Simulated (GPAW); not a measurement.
**Bilayer MgCl2: surface electronic structure**

How far below the vacuum do the levels of bilayer MgCl2 lie, and where along the normal do they sit?

Program: GPAW 26.7.0. Level of theory: DFT, PBEsol, PAW datasets of GPAW, plane waves, scalar-relativistic. Results are calculated unless marked as measured.

### Step 1. Starting point

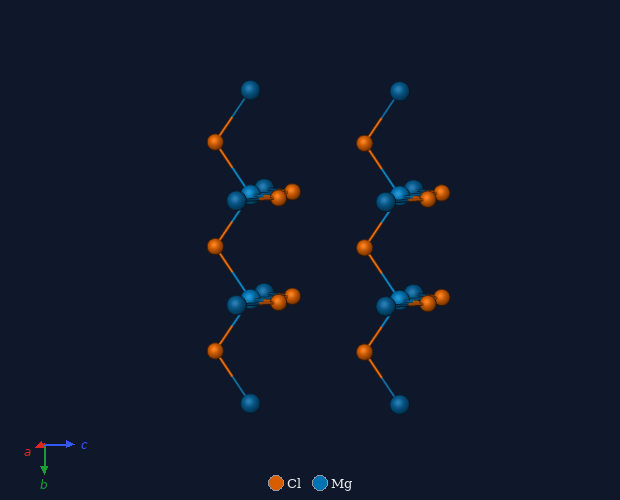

Start, viewed from the side, with the c axis across the page; chlorine orange, magnesium blue. 1×2×1 cells are drawn. Some periodic images of atoms are drawn too.

The cell holds 6 atoms: 4 Cl and 2 Mg. Cell: a = 3.933 Å, b = 3.933 Å, c = 23.326 Å, α = 90.0°, β = 90.0°, γ = 90.0°. It derives from MgCl2. How the cell was made: sheets cut from a layered crystal; 2 sheets. Regions: L1, 1 atom (1 Cl); L2, 1 atom (1 Mg); L3, 1 atom (1 Cl); rest, 3 atoms (2 Cl and 1 Mg). Vacuum lies along c.

Coordinates:

```xyz
6
Lattice="3.9335 0.0000 0.0000 0.0000 3.9335 0.0000 0.0000 0.0000 23.3263" Properties=species:S:1:pos:R:3
Cl    0.0000    1.9667   15.8263
Mg    1.9667    1.9667   14.4953
Cl    1.9667    0.0000   13.1643
Cl    0.0000    1.9667   10.1619
Mg    1.9667    1.9667    8.8310
Cl    1.9667    0.0000    7.5000
```

### Step 2. Relaxing the atoms

The cut or typed positions aren't at rest, and spectra shift with geometry, so the relaxation comes first.

run.py

```python
import json
import numpy as np
from ase import Atoms
from ase.parallel import paropen
from gpaw import GPAW, PW, FermiDirac, Mixer, MixerDif, setup_paths
from ase.constraints import FixAtoms
from ase.optimize import BFGS

setup_paths.insert(0, '.')
atoms = Atoms(['Cl', 'Mg', 'Cl', 'Cl', 'Mg', 'Cl'],
              cell=[[3.933483, 0.0, 0.0], [0.0, 3.933483, 0.0], [0.0, 0.0, 23.326278]],
              scaled_positions=[[0.0, 0.5, 0.678474], [0.5, 0.5, 0.621415], [0.5, 0.0, 0.564356], [0.0, 0.5, 0.435644], [0.5, 0.5, 0.378585], [0.5, 0.0, 0.321526]],
              pbc=(True, True, True))
params = dict(mode=PW(420),
              xc='PBEsol',
              kpts={'size': (6, 6, 1), 'gamma': True},
              occupations=FermiDirac(0.02),
              nbands=-8,
              maxiter=200,
              txt='gs.txt',
              mixer=Mixer(0.05, 8, 80))
atoms.calc = calc = GPAW(**params)
opt = BFGS(atoms, trajectory='relax.traj', logfile='relax.log')
done = opt.run(fmax=0.03, steps=45)
atoms.get_potential_energy()
ef = calc.get_fermi_level()
nk, ns = len(calc.get_ibz_k_points()), calc.get_number_of_spins()
out = dict(free=atoms.get_potential_energy(force_consistent=True), ef=ef, nel=calc.get_number_of_electrons(), cell=atoms.cell[:], frac=atoms.get_scaled_positions(wrap=False),
           eig=[[calc.get_eigenvalues(k, s) for k in range(nk)] for s in range(ns)], forces=atoms.get_forces(apply_constraint=False), done=bool(done))
out['v'] = calc.get_electrostatic_potential().mean(axis=(0, 1))
with paropen('out.json', 'w') as f:
    json.dump(out, f, default=lambda a: a.tolist())
```

Launch:

```console
gpaw-setup -f PBEsol Cl > setup.log
gpaw-setup -f PBEsol Mg > setup.log
OMP_NUM_THREADS=1 mpirun -n 4 gpaw python run.py > run.log
```

Numbers of over 12 decimals in the logs are rounded to 6 here.

Output:

```text
__  _  _
 | _ |_)|_||  |
 |__||  | ||/\| - 26.7.0

units:  Angstrom and eV
cores:  4
OpenMP: True

Versions:

Paths:

Git-hashes:

OMP_NUM_THREADS: 1

Environment variables:
  GPAW_CPUPY:          False
  GPAW_DEBUG:          False
  GPAW_MPI_BACKEND:    cgpaw
  GPAW_MPI_OPTIONS:    None
  GPAW_NO_C_EXTENSION: False
  GPAW_NO_GPU_MPI:     False
  GPAW_TRACE:          False
  GPAW_USE_GPUS:       False

Input parameters:
  mode=PW(ecut=420.0),
  kpts=MonkhorstPack(size=(6, 6, 1), gamma=True),
  maxiter=200,
  mixer=Pulay(name='pulay', nmaxold=8, beta=0.05, weight=80, sigma=0.015, g_ss=None),
  nbands=-8,
  occupations=Occupations(name='fermi-dirac', width=0.02, fixmagmom=False),
  xc=XC(name='PBEsol')

Diagonalizing LCAO Hamiltonian
Converting LCAO to pw mode
   .---------.
  /|         |
 * |         |
 | |         |
 | |         |
 | |         |
 | |         |
 | |         |
 | |         |
 | |         |
 |Cl         |
 | |         |
 | |   Mg    |
 | |         |
 | |         |
 | |  Cl     |
 | |         |
 |Cl         |
 | |         |
 | |   Mg    |
 | |         |
 | |         |
 | |  Cl     |
 | |         |
 | |         |
[...]
| .---------.
 |/         /
 *---------*

Atoms  # Å, Bohr magnetons
|   | symbol |        x |        y |         z |    initial magnetic moments |
|---|--------|----------|----------|-----------|-----------------------------|
| 0 |     Cl | 0.000000 | 1.966741 | 15.826273 | ( 0.0000,  0.0000,  0.0000) |
| 1 |     Mg | 1.966741 | 1.966741 | 14.495299 | ( 0.0000,  0.0000,  0.0000) |
| 2 |     Cl | 1.966741 | 0.000000 | 13.164325 | ( 0.0000,  0.0000,  0.0000) |
| 3 |     Cl | 0.000000 | 1.966741 | 10.161953 | ( 0.0000,  0.0000,  0.0000) |
| 4 |     Mg | 1.966741 | 1.966741 |  8.830979 | ( 0.0000,  0.0000,  0.0000) |
| 5 |     Cl | 1.966741 | 0.000000 |  7.500005 | ( 0.0000,  0.0000,  0.0000) |

Unit cell  # Å
| periodic |        x |        y |         z |   lengths |    angles |
|----------|----------|----------|-----------|-----------|-----------|
|      yes | 3.933483 | 0.000000 |  0.000000 |  3.933483 | 90.000000 |
|      yes | 0.000000 | 3.933483 |  0.000000 |  3.933483 | 90.000000 |
|      yes | 0.000000 | 0.000000 | 23.326278 | 23.326278 | 90.000000 |

Number of symmetries: 8
Symmetry operations  # r_c * U_cc + t_c -> r_c
|   | kind |            matrix            |
|---|------|------------------------------|
| 0 |  E   |  1, 0, 0,  0, 1, 0,  0, 0, 1 |
| 1 |  σ   |  1, 0, 0,  0,-1, 0,  0, 0, 1 |
| 2 |  C2  |  0, 1, 0,  1, 0, 0,  0, 0,-1 |
| 3 |  S4  |  0, 1, 0, -1, 0, 0,  0, 0,-1 |
| 4 |  S4  |  0,-1, 0,  1, 0, 0,  0, 0,-1 |
| 5 |  C2  |  0,-1, 0, -1, 0, 0,  0, 0,-1 |
| 6 |  σ   | -1, 0, 0,  0, 1, 0,  0, 0, 1 |
| 7 |  C2  | -1, 0, 0,  0,-1, 0,  0, 0, 1 |

BZ-sampling:
  Number of BZ points: 36
  Number of IBZ points: 10

  Monkhorst-Pack size: [6, 6, 1]
  Monkhorst-Pack shift: [0.083333, 0.083333, 0.0]

K-points  # in reciprocal-cell coordinates
|   |                                coordinates |     weight |
|---|--------------------------------------------|------------|
| 0 | (  0.00000000,   0.00000000,   0.00000000) | 0.02777778 |
| 1 | (  0.16666667,   0.00000000,   0.00000000) | 0.11111111 |
| 2 | (  0.16666667,   0.16666667,   0.00000000) | 0.11111111 |
| 3 | (  0.33333333,   0.00000000,   0.00000000) | 0.11111111 |
| 4 | (  0.33333333,   0.16666667,   0.00000000) | 0.22222222 |
| 5 | (  0.33333333,   0.33333333,   0.00000000) | 0.11111111 |
| 6 | (  0.50000000,   0.00000000,   0.00000000) | 0.05555556 |
| 7 | (  0.50000000,   0.16666667,   0.00000000) | 0.11111111 |
| 8 | (  0.50000000,   0.33333333,   0.00000000) | 0.11111111 |
| 9 | (  0.50000000,   0.50000000,   0.00000000) | 0.02777778 |

Plane wave coefficients: 7093
Cutoff: 420.0 eV

Spin-components: 1 (collinear spins)
Bands:           32
Projectors:      30
Spin-degeneracy: 2
Datatype:        complex128

  Storage: CPU
  Wave functions: 36_316_160 bytes (9_079_040 per core)
  Projectors: 28_372_000 bytes (7_093_000 per core)

Parallelization:
  kpt:    2
  domain: 2
  band:   1

Density:
  Valence electrons: 48.0
  Components: 1
  Grid points: [ 20  20 112]
  Charge: 0.0  # |e|

Potential:
  Grid points: [ 20  20 112]

species:
  Cl:
    name:    Chlorine
    Z:       17.0
    valence: 7
    core:    10
    charge:  0.0  # [|e|]
    compensation charges:
      type: gauss
      rc: 0.25  # [Å]
      lmax: 2
    cutoffs:
      filter: 1.40  # [Å]
      core: 1.49  # [Å]
    projectors
    | kind |    occ | energy [eV] | rcut [Å] |
    |------|--------|-------------|----------|
    |   3s |  2.000 |     -20.615 |    0.794 |
    |   3p |  5.000 |      -8.561 |    0.794 |
    |    s |        |       6.597 |    0.794 |
    |    p |        |      18.651 |    0.794 |
    |    d |        |       0.000 |    0.794 |

    Using partial waves for Cl as LCAO basis

  Mg:
    name:    Magnesium
    Z:       12.0
    valence: 10
    core:    2
    charge:  0.0  # [|e|]
    compensation charges:
      type: gauss
      rc: 0.33  # [Å]
      lmax: 2
    cutoffs:
      filter: 1.86  # [Å]
      core: 0.54  # [Å]
    projectors
    | kind |    occ | energy [eV] | rcut [Å] |
    |------|--------|-------------|----------|
    |   2s |  2.000 |     -79.588 |    1.090 |
    |   3s |  2.000 |      -4.679 |    1.090 |
    |   2p |  6.000 |     -46.550 |    1.085 |
    |   3p |  0.000 |      -1.306 |    1.085 |
    |    d |        |       0.000 |    1.037 |

    Using partial waves for Mg as LCAO basis

Reference energy: -61019.787420  # eV

eigensolver:
  PPCG
  Converge bands: occupied
  niter=2

density mixing:
  Pulay-Mixer
  Linear mixing parameters: 0.05
  Old densities: 8
  Fourier metric: weight=80, sigma=0.015

occupation numbers:
  Fermi-Dirac:
    width: 0.0200  # eV

poisson solver:
  ecut: 3360.0  # eV

xc functional:
  name: PBEsol with 2 nearest neighbor stencil

Initialization done in: 1.243 s

convergence criteria:
- Maximum [total energy] change in last 3 cyles: 0.0005 eV / valence electron
- Maximum integral of absolute [dens]ity change: 0.0001 electrons / valence electron
- Maximum integral of absolute [eigenst]ate change: 4e-08 eV^2 / valence electron
maximum number of iterations: 200

SCF iterations
|iter     |     time |      energy | eigst |  dens |
|---------|----------|-------------|-------|-------|
|iter:   1|       0s |  -22.478534 | -0.26 |       |
|iter:   2|       1s |  -22.358951 | -1.38 | -1.21 |
|iter:   3|       2s |  -21.806468 | -1.24 | -1.25 |
|iter:   4|       3s |  -21.798304 | -1.92 | -1.56 |
[...]
|  0.00000 | 0.00000 | -0.00853 |  # Mg   1
| -0.00000 | 0.00000 |  0.06775 |  # Cl   2
|  0.00000 | 0.00000 | -0.06775 |  # Cl   3
[...]
Force computation time: 0.159  # s
   .---------.
  /|         |
 * |         |
[...]
|Cl         |
[...]
| |   Mg    |
[...]
| |  Cl     |
[...]
|Cl         |
[...]
| |   Mg    |
[...]
| |  Cl     |
[...]
| .---------.
 |/         /
 *---------*

Atoms  # Å, Bohr magnetons
|   | symbol |         x |         y |         z |    initial magnetic moments |
|---|--------|-----------|-----------|-----------|-----------------------------|
| 0 |     Cl |  0.000000 |  1.966741 | 15.775341 | ( 0.0000,  0.0000,  0.0000) |
| 1 |     Mg |  1.966741 |  1.966741 | 14.491167 | ( 0.0000,  0.0000,  0.0000) |
| 2 |     Cl |  1.966741 | -0.000000 | 13.207028 | ( 0.0000,  0.0000,  0.0000) |
| 3 |     Cl | -0.000000 |  1.966741 | 10.119250 | ( 0.0000,  0.0000,  0.0000) |
| 4 |     Mg |  1.966741 |  1.966741 |  8.835111 | ( 0.0000,  0.0000,  0.0000) |
| 5 |     Cl |  1.966741 | -0.000000 |  7.550937 | ( 0.0000,  0.0000,  0.0000) |

Unit cell  # Å
| periodic |        x |        y |         z |   lengths |    angles |
|----------|----------|----------|-----------|-----------|-----------|
|      yes | 3.933483 | 0.000000 |  0.000000 |  3.933483 | 90.000000 |
|      yes | 0.000000 | 3.933483 |  0.000000 |  3.933483 | 90.000000 |
|      yes | 0.000000 | 0.000000 | 23.326278 | 23.326278 | 90.000000 |

Initialization done in: 0.264 s

convergence criteria:
- Maximum [total energy] change in last 3 cyles: 0.0005 eV / valence electron
- Maximum integral of absolute [dens]ity change: 0.0001 electrons / valence electron
- Maximum integral of absolute [eigenst]ate change: 4e-08 eV^2 / valence electron
maximum number of iterations: 200

SCF iterations
|iter     |     time |      energy | eigst |  dens |
|---------|----------|-------------|-------|-------|
|iter:   1|      35s |  -21.894218 | -2.17 |       |
|iter:   2|      36s |  -21.877751 | -3.68 | -2.12 |
|iter:   3|      37s |  -21.819435 | -2.09 | -2.18 |
|iter:   4|      38s |  -21.819243 | -3.66 | -2.53 |
[...]
|iter:  12|      47s |  -21.810056c| -6.67 | -4.03c|
|iter:  13|      48s |  -21.810056c| -8.13c| -4.50c|

Converged in 13 steps
SCF loop duration: 13.881 s (1.068 s/step)
Energy contributions relative to reference atoms: (reference = -61019.787420)

Energy contributions:
  Kinetic:          20.273939
  Coulomb:         -19.635289
  Zero:             -0.097029
  External:          0.000000
  Xc:              -22.351677
  Entropy:          -0.000000
  Spinorbit:         0.000000
  ----------------------------
  Free energy:     -21.810056
  Extrapolated:    -21.810056

dipole moment: (-29.462344, -29.462344, -0.000336)  # |e|*Ang

Fermi level: -2.526
Eigenvalues  # (at kpt = [0.000, 0.000, 0.000])
| band index |      eig [eV] | occ [0-2] |
|------------|---------------|-----------|
[...]
|        ... |               |           |
[...]
Gap: 5.126 eV
Transition (v -> c):
  (s=0, k=6, n=23, [0.50, 0.00, 0.00]) -> (s=0, k=0, n=24, [0.00, 0.00, 0.00])
Direct/indirect transitions are different
Direct gap: 5.178 eV
Transition at: (s=0, k=0, n=23, [0.00, 0.00, 0.00])

Forces  # eV/Ang
|        x |       y |        z |
|----------|---------|----------|
[...]
| -0.00000 | 0.00000 |  0.00863 |  # Mg   4
|  0.00000 | 0.00000 | -0.14307 |  # Cl   5

Force computation time: 0.152  # s
   .---------.
  /|         |
 * |         |
[...]
|Cl         |
[...]
| |   Mg    |
[...]
| |  Cl     |
[...]
|Cl         |
[...]
| |   Mg    |
 | |         |
 | |         |
 | |  Cl     |
 | |         |
 | |         |
 | |         |
 | |         |
 | |         |
 | |         |
 | .---------.
 |/         /
 *---------*

Atoms  # Å, Bohr magnetons
|   | symbol |         x |         y |         z |    initial magnetic moments |
|---|--------|-----------|-----------|-----------|-----------------------------|
| 0 |     Cl |  0.000000 |  1.966741 | 15.803743 | ( 0.0000,  0.0000,  0.0000) |
| 1 |     Mg |  1.966741 |  1.966741 | 14.493376 | ( 0.0000,  0.0000,  0.0000) |
| 2 |     Cl |  1.966741 | -0.000000 | 13.183270 | ( 0.0000,  0.0000,  0.0000) |
| 3 |     Cl | -0.000000 |  1.966741 | 10.143008 | ( 0.0000,  0.0000,  0.0000) |
| 4 |     Mg |  1.966741 |  1.966741 |  8.832902 | ( 0.0000,  0.0000,  0.0000) |
| 5 |     Cl |  1.966741 |  0.000000 |  7.522535 | ( 0.0000,  0.0000,  0.0000) |

Unit cell  # Å
| periodic |        x |        y |         z |   lengths |    angles |
|----------|----------|----------|-----------|-----------|-----------|
|      yes | 3.933483 | 0.000000 |  0.000000 |  3.933483 | 90.000000 |
|      yes | 0.000000 | 3.933483 |  0.000000 |  3.933483 | 90.000000 |
|      yes | 0.000000 | 0.000000 | 23.326278 | 23.326278 | 90.000000 |

Initialization done in: 0.261 s

convergence criteria:
- Maximum [total energy] change in last 3 cyles: 0.0005 eV / valence electron
- Maximum integral of absolute [dens]ity change: 0.0001 electrons / valence electron
- Maximum integral of absolute [eigenst]ate change: 4e-08 eV^2 / valence electron
maximum number of iterations: 200

SCF iterations
|iter     |     time |      energy | eigst |  dens |
|---------|----------|-------------|-------|-------|
|iter:   1|      50s |  -21.853284 | -2.51 |       |
|iter:   2|      51s |  -21.846300 | -4.04 | -2.31 |
|iter:   3|      52s |  -21.821451 | -2.48 | -2.37 |
|iter:   4|      53s |  -21.821332 | -4.11 | -2.71 |
|iter:   5|      54s |  -21.817949c| -3.63 | -2.78 |
|iter:   6|      55s |  -21.817916c| -5.03 | -2.87 |
|iter:   7|      56s |  -21.817736c| -5.57 | -2.89 |
|iter:   8|      57s |  -21.817399c| -4.27 | -2.97 |
|iter:   9|      58s |  -21.817393c| -6.01 | -3.52 |
|iter:  10|      59s |  -21.817377c| -5.88 | -3.58 |
|iter:  11|      60s |  -21.817376c| -6.75 | -3.93 |
|iter:  12|      61s |  -21.817375c| -7.18 | -3.98 |
|iter:  13|      62s |  -21.817375c| -7.56c| -4.43c|

Converged in 13 steps
SCF loop duration: 13.293 s (1.023 s/step)
Energy contributions relative to reference atoms: (reference = -61019.787420)

Energy contributions:
  Kinetic:          17.990940
  Coulomb:         -17.804492
  Zero:             -0.096546
  External:          0.000000
  Xc:              -21.907277
  Entropy:          -0.000000
  Spinorbit:         0.000000
  ----------------------------
  Free energy:     -21.817375
  Extrapolated:    -21.817375

dipole moment: (-29.462905, -29.462905, 0.000276)  # |e|*Ang

Fermi level: -2.526
Eigenvalues  # (at kpt = [0.000, 0.000, 0.000])
| band index |      eig [eV] | occ [0-2] |
|------------|---------------|-----------|
[...]
|        ... |               |           |
[...]
|         24 |         0.294 |     0.000 |
|         25 |         0.845 |     0.000 |
|         26 |         1.659 |     0.000 |
|         27 |         1.722 |     0.000 |
|         28 |         2.969 |     0.000 |
|         29 |         3.227 |     0.000 |
|         30 |         3.807 |     0.000 |
|         31 |         4.075 |     0.000 |

Gap: 5.051 eV
Transition (v -> c):
  (s=0, k=6, n=23, [0.50, 0.00, 0.00]) -> (s=0, k=0, n=24, [0.00, 0.00, 0.00])
Direct/indirect transitions are different
Direct gap: 5.111 eV
Transition at: (s=0, k=0, n=23, [0.00, 0.00, 0.00])

Forces  # eV/Ang
|       x |       y |        z |
|---------|---------|----------|
| 0.00000 | 0.00000 | -0.00688 |  # Cl   0
| 0.00000 | 0.00000 | -0.00663 |  # Mg   1
| 0.00000 | 0.00000 | -0.00896 |  # Cl   2
| 0.00000 | 0.00000 |  0.00896 |  # Cl   3
| 0.00000 | 0.00000 |  0.00663 |  # Mg   4
| 0.00000 | 0.00000 |  0.00688 |  # Cl   5

Force computation time: 0.160  # s
```

Elapsed: 67 s, on 4 MPI ranks of Arm Neoverse V1, shared host.

Step by step:

```csv
step,energy less that of the first step (eV),largest force (eV/Å)
1,0.0000,0.1013
2,-0.0006,0.0890
3,-0.0024,0.0730
4,0.0032,0.1431
5,-0.0041,0.0090
```

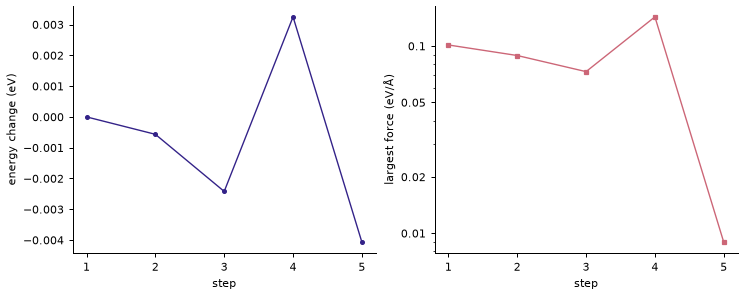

Energy and largest force along the relaxation.

The atoms that moved most (Å):

```csv
atom,dx,dy,dz,length
Cl1,0.000,0.000,-0.023,0.023
Cl6,0.000,0.000,0.023,0.023
Cl4,0.000,0.000,-0.019,0.019
Cl3,0.000,0.000,0.019,0.019
```

The relaxed structure:

```cif
data_structure
_symmetry_space_group_name_H-M 'P 1'
_symmetry_Int_Tables_number 1
_cell_length_a 3.9335
_cell_length_b 3.9335
_cell_length_c 23.3263
_cell_angle_alpha 90.000
_cell_angle_beta 90.000
_cell_angle_gamma 90.000
_cell_volume 360.91
loop_
_atom_site_label
_atom_site_type_symbol
_atom_site_fract_x
_atom_site_fract_y
_atom_site_fract_z
_atom_site_occupancy
Cl1 Cl 0.00000 0.50000 0.67751 1
Mg2 Mg 0.50000 0.50000 0.62133 1
Cl3 Cl 0.50000 0.00000 0.56517 1
Cl4 Cl 0.00000 0.50000 0.43483 1
Mg5 Mg 0.50000 0.50000 0.37867 1
Cl6 Cl 0.50000 0.00000 0.32249 1
```

This step gave:

```
free energy                                                         : -21.82 eV
Fermi energy                                                        : -2.526 eV
gap on the k-mesh                                                   : 5.051 eV
ionisation potential, upper face                                    : 8.047 eV
upper vacuum level less the lowest empty level (Kohn–Sham affinity) : 2.996 eV
ionisation potential, lower face                                    : 8.047 eV
```

The relaxation ends 0.7 meV an atom lower, with a reported largest force of 0.0090 eV/Å.

[end of part 1 of 2]

[Logs are printed without paths, hosts, clocks, repeated set-up lines and the standing remarks that a program may print on its own settings, such as how far it seeks lower states.]

[Hosts, paths, dates, database ids (printed as entryN), source tags and the programs' standing remarks are cut or masked in the printed files.]

[Maps of the electrostatic potential energy from the unnamed code leave out the sawtooth potential of an applied field or a dipole correction, so their vacuum need not be flat; work functions include it.]
